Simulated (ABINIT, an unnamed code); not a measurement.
## Quasiparticle gap of CdCl2 (P-4m2) in ABINIT

Aim: the G0W0 gap of CdCl2 (P-4m2) on LDA, step by step.

Method: LDA and many-body steps on it, plane waves, in ABINIT 10.8.3.

### Step 1. Set-up

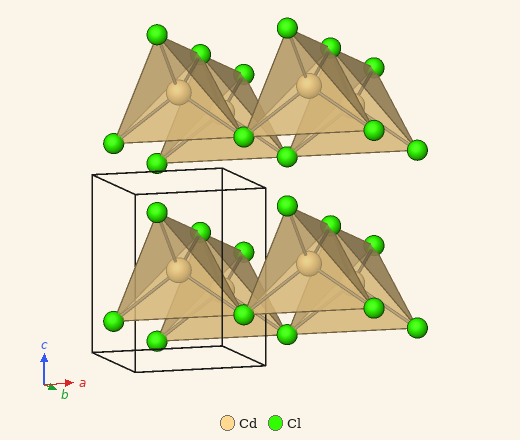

The cell as given, from a free direction (cadmium orange, chlorine green). 2×2×2 cells are drawn. Some periodic images of atoms are drawn too.

The cell and positions are those that the Materials Project relaxed with its own functionals (PBE, PBE+U or r2SCAN), kept fixed.

### Step 2. Ground state

This step: ABINIT 10.8.3; DFT, LDA, plane waves, norm-conserving pseudopotentials.

The ground-state density comes first.

Input file run.abi:

```
acell 3*1.0 Angstrom
rprim 
  4.077075690000 0.000000000000 0.000000000000
  0.000000000000 4.077075690000 0.000000000000
  0.000000000000 0.000000000000 5.346555530000
ntypat 2
znucl 48 17
natom 3
typat 1 2 2
xred 
  0.500000000000 0.500000000000 0.500000000000
  0.000000000000 0.500000000000 0.231148640000
  0.500000000000 0.000000000000 0.768851360000
pp_dirpath "pseudos"
pseudos "Cd.upf, Cl.upf"
ecut 47
ngkpt 6 6 4
nshiftk 1
shiftk 0 0 0
kptopt 1
chksymbreak 0
nband 22
occopt 1
tolvrs 1e-10
nstep 60
prtwf 0
optforces 0
optstress 0
indata_prefix "in"
outdata_prefix "out"
tmpdata_prefix "tmp"
```

The run is started by

```sh
$ OMP_NUM_THREADS=1 mpirun -n 4 abinit run.abi > log
```

Numbers of over 12 decimals in the logs are rounded to 6 here.

The program printed:

```text
.Version 10.8.3 of ABINIT. v10.8.2 released Aug 2026.

 Symmetries : space group P-4 m 2 (#115); Bravais tP (primitive tetrag.)
================================================================================
 Values of the parameters that define the memory need of the present run
     intxc =       0    ionmov =       0      iscf =       7    lmnmax =       6
     lnmax =       6     mgfft =      64  mpssoang =       3    mqgrid =    3119
     natom =       3  nloc_mem =       1    nspden =       1   nspinor =       1
    nsppol =       1      nsym =       8    n1xccc =    2501    ntypat =       2
    occopt =       1   xclevel =       1
-    mband =          22        mffmem =           1         mkmem =           8
       mpw =        9262          nfft =      147456          nkpt =          30
================================================================================
  Rough estimation (10% accuracy) of disk space for files :
================================================================================

--------------------------------------------------------------------------------
------------- Echo of variables that govern the present computation ------------
--------------------------------------------------------------------------------
 -outvars: echo values of preprocessed input variables --------
            acell      1.8897261259E+00  1.8897261259E+00  1.8897261259E+00 Bohr

      chksymbreak           0
             ecut      4.70000000E+01 Hartree
-          fftalg         312

              ixc       -1012
              kpt      0.00000000E+00  0.00000000E+00  0.00000000E+00
                       1.66666667E-01  0.00000000E+00  0.00000000E+00
                       3.33333333E-01  0.00000000E+00  0.00000000E+00
                       5.00000000E-01  0.00000000E+00  0.00000000E+00
                       1.66666667E-01  1.66666667E-01  0.00000000E+00
                       3.33333333E-01  1.66666667E-01  0.00000000E+00
                       5.00000000E-01  1.66666667E-01  0.00000000E+00
                       3.33333333E-01  3.33333333E-01  0.00000000E+00
                       5.00000000E-01  3.33333333E-01  0.00000000E+00
   [... 19 further rows ...]
                       5.00000000E-01  3.33333333E-01  5.00000000E-01
                       5.00000000E-01  5.00000000E-01  5.00000000E-01
         kptrlatt        6    0    0      0    6    0      0    0    4
          kptrlen      4.04141027E+01
P           mkmem           8
            natom           3
            nband          22
            ngfft          48      48      64
             nkpt          30
            nstep          60
             nsym           8
           ntypat           2
              occ      2.000000  2.000000  2.000000  2.000000  2.000000  2.000000
                       2.000000  2.000000  2.000000  2.000000  2.000000  2.000000
                       2.000000  2.000000  2.000000  2.000000  2.000000  0.000000
                       0.000000  0.000000  0.000000  0.000000
        optforces           0
        optstress           0
            prtwf           0
            rprim      4.0770756900E+00  0.0000000000E+00  0.0000000000E+00
[...]
spgroup         115

           tolvrs      1.00000000E-10

             xred      5.0000000000E-01  5.0000000000E-01  5.0000000000E-01
[...]
znucl       48.00000   17.00000

================================================================================

 chkinp: Checking input parameters for consistency.

================================================================================
== DATASET  1 ==================================================================
-   mpi_nproc: 4, omp_nthreads: 1 (-1 if OMP is not activated)

--- !DatasetInfo
iteration_state: {dtset: 1, }
dimensions: {natom: 3, nkpt: 30, mband: 22, nsppol: 1, nspinor: 1, nspden: 1, mpw: 9262, }
cutoff_energies: {ecut:  47.0, pawecutdg:  -1.0, }
electrons: {nelect:   3.40000000E+01, charge:   0.00000000E+00, occopt:   1.00000000E+00, tsmear:   1.00000000E-02, }

 Real(R)+Recip(G) space primitive vectors, cartesian coordinates (Bohr,Bohr^-1):
 R(1)=  7.7045564  0.0000000  0.0000000  G(1)=  0.1297933  0.0000000  0.0000000
 R(2)=  0.0000000  7.7045564  0.0000000  G(2)=  0.0000000  0.1297933  0.0000000
 R(3)=  0.0000000  0.0000000 10.1035257  G(3)=  0.0000000  0.0000000  0.0989754
 Unit cell volume ucvol=  5.9974720E+02 bohr^3
 Angles (23,13,12)=  9.00000000E+01  9.00000000E+01  9.00000000E+01 degrees

 getcut: wavevector=  0.0000  0.0000  0.0000  ngfft=  48  48  64
         ecut(hartree)=     47.000   => boxcut(ratio)=   2.01874

--- Pseudopotential description ------------------------------------------------
- Cd Generated using ONCVPSP code by D. R. Hamann
- 48.00000  20.00000  180309                  znucl, zion, pspdat
12 -1012 2 -1 1336                            pspcod,pspxc,lmax,lloc,mmax
     nproj     2     2     2
  pspatm : epsatm=   23.37058476
         --- l  ekb(1:nproj) -->
[...]
pspatm: atomic psp has been read  and splines computed

- Cl Generated using ONCVPSP code by D. R. Hamann
- 17.00000   7.00000  180309                  znucl, zion, pspdat
12 -1012 2 -1 1016                            pspcod,pspxc,lmax,lloc,mmax
     nproj     2     2     2
  pspatm : epsatm=    8.88507506
         --- l  ekb(1:nproj) -->
[...]
pspatm: atomic psp has been read  and splines computed

   1.39878499E+03                                ecore*ucvol(ha*bohr**3)
--------------------------------------------------------------------------------

_setup2: Arith. and geom. avg. npw (full set) are    9230.896    9230.887

================================================================================

--- !BeginCycle
iteration_state: {dtset: 1, }
solver: {iscf: 7, nstep: 60, nline: 4, wfoptalg: 0, }
tolerances: {tolvrs: 1.00E-10, }

     iter   Etot(hartree)      deltaE(h)  residm     vres2
 ETOT  1  -201.65649138445    -2.017E+02 4.707E+00 2.442E+04
 ETOT  2  -203.71820473464    -2.062E+00 1.137E+00 3.533E+04
 ETOT  3  -207.62755326479    -3.909E+00 3.161E-01 4.469E+03
 ETOT  4  -207.95039549166    -3.228E-01 6.657E-02 2.241E+03
 ETOT  5  -208.10017233156    -1.498E-01 1.154E-02 7.907E+02
 ETOT  6  -208.16259546100    -6.242E-02 3.952E-03 2.410E+02
 ETOT  7  -208.18289849342    -2.030E-02 4.460E-03 5.064E+01
 ETOT  8  -208.18776473503    -4.866E-03 3.328E-03 7.210E+00
 ETOT  9  -208.18846432727    -6.996E-04 5.075E-03 7.783E-01
 ETOT 10  -208.18854741057    -8.308E-05 1.566E-03 1.896E-04
 ETOT 11  -208.18854759274    -1.822E-07 3.558E-04 6.276E-06
 ETOT 12  -208.18854759463    -1.885E-09 4.586E-04 1.006E-05
 ETOT 13  -208.18854759590    -1.271E-09 2.018E-04 1.287E-06
 ETOT 14  -208.18854759601    -1.055E-10 2.261E-04 1.574E-08
 ETOT 15  -208.18854759601    -4.178E-12 1.257E-04 9.379E-10
 ETOT 16  -208.18854759601     3.553E-12 2.063E-05 2.328E-10
 ETOT 17  -208.18854759601    -3.695E-13 7.738E-05 6.693E-11

 At SCF step   17       vres2   =  6.69E-11 < tolvrs=  1.00E-10 =>converged.

--- !ResultsGS
iteration_state: {dtset: 1, }
comment   : Summary of ground state results
lattice_vectors:
- [  7.7045564,   0.0000000,   0.0000000, ]
- [  0.0000000,   7.7045564,   0.0000000, ]
- [  0.0000000,   0.0000000,  10.1035257, ]
lattice_lengths: [   7.70456,    7.70456,   10.10353, ]
lattice_angles: [ 90.000,  90.000,  90.000, ] # degrees, (23, 13, 12)
lattice_volume:   5.9974720E+02
convergence: {deltae: -3.695E-13, res2:  6.693E-11, residm:  7.738E-05, diffor:  0.000E+00, }
etotal    :  -2.08188548E+02
entropy   :   0.00000000E+00
fermie    :   5.08637623E-04
cartesian_stress_tensor: null
pressure_GPa: null
xred      :
- [  5.0000E-01,   5.0000E-01,   5.0000E-01, Cd]
- [  0.0000E+00,   5.0000E-01,   2.3115E-01, Cl]
- [  5.0000E-01,   0.0000E+00,   7.6885E-01, Cl]
cartesian_forces: null
force_length_stats: {min: null, max: null, mean: null, }

 Integrated electronic density in atomic spheres:
 ------------------------------------------------
 Atom  Sphere_radius  Integrated_density
[...]
2        2.00000          5.02669485
    3        2.00000          5.02669485
================================================================================

 ----iterations are completed or convergence reached----

 Mean square residual over all n,k,spin=   14.843E-08; max=  77.382E-06
 reduced coordinates (array xred) for    3 atoms
       0.500000000000      0.500000000000      0.500000000000
       0.000000000000      0.500000000000      0.231148640000
       0.500000000000      0.000000000000      0.768851360000
 rms dE/dt=  0.0000E+00; max dE/dt=  0.0000E+00; dE/dt below (all hartree)
    1       0.000000000000      0.000000000000      0.000000000000
    2       0.000000000000      0.000000000000      0.000000000000
    3       0.000000000000      0.000000000000      0.000000000000

 cartesian coordinates (angstrom) at end:
    1      2.038538     2.038538     2.673278
    2      0.000000     2.038538     1.235849
    3      2.038538     0.000000     4.110706
 length scales=  1.889726125908  1.889726125908  1.889726125908 bohr
              =  1.000000000000  1.000000000000  1.000000000000 angstroms
 prteigrs : about to open file out_EIG
 Fermi (or HOMO) energy (hartree) =   0.00051   Average Vxc (hartree)=  -0.31991
 Eigenvalues (hartree) for nkpt=  30  k points:
 kpt#   1, nband= 22, wtk=  0.00694, kpt=  0.0000  0.0000  0.0000 (reduced coord)
  -3.67799   -2.25137   -2.25052   -2.25052   -0.49035   -0.47495   -0.24296   -0.24296
  -0.23437   -0.23127   -0.22602   -0.09128   -0.04882   -0.04882   -0.00297    0.00051
   0.00051    0.10011    0.21149    0.29271    0.34388    0.34388
 prteigrs : prtvol=0 or 1, do not print more k-points.

--- !EnergyTerms
iteration_state     : {dtset: 1, }
comment             : Components of total free energy in Hartree
kinetic             :  7.25033964347265E+01
hartree             :  8.15525647131358E+01
xc                  : -3.29349488438488E+01
Ewald energy        : -9.92106006037047E+01
psp_core            :  2.33229096517980E+00
local_psp           : -2.40711031405798E+02
non_local_psp       :  8.27978114430327E+00
total_energy        : -2.08188547596006E+02
total_energy_eV     : -5.66509898062472E+03
band_energy         : -2.56767706724149E+01

== END DATASET(S) ==============================================================
================================================================================

 -outvars: echo values of variables after computation  --------
           etotal     -2.0818854760E+02
            nband          22
             nkpt          30
          spgroup         115
 [... the other variables as echoed above ...]

 Calculation completed.
```

Run time: 74 s. Hardware: 4 MPI ranks of Arm Neoverse V1, shared host; peak memory 0.49 GiB; 5 min of CPU time.

This step gave:

```yaml
total_energy: -5665.0990 eV
gap: 2.710 eV
k_of_the_valence_top: 0, 0, 0
k_of_the_conduction_bottom: 0, 0, 0
least_direct_gap: 2.710 eV
```

The gap is direct, at Γ.

(Continued in part 2 of 3.)

[Paths, hosts, dates, memory and timing lines, banners, echoed tables and standing remarks are left out of the program output.]

[Logs are printed without paths, hosts, clocks, repeated set-up lines and the standing remarks that a program may print on its own settings, such as how far it seeks lower states.]

[Runs of the session that timed out or met a known fault of the program may be left out.]

[Hosts, paths, dates, database ids (printed as entryN), source tags and the programs' standing remarks are cut or masked in the printed files.]

[G0W0 gaps are taken among the corrected bands and points alone; a level outside them can change the order at an edge.]

[Where the unnamed code stands beside ABINIT at settings called matched, ABINIT's density can come from a denser mesh and the files from another edition; pairs whose starting gaps differed by over 0.03 eV were left out, so agreement reads better than it is.]
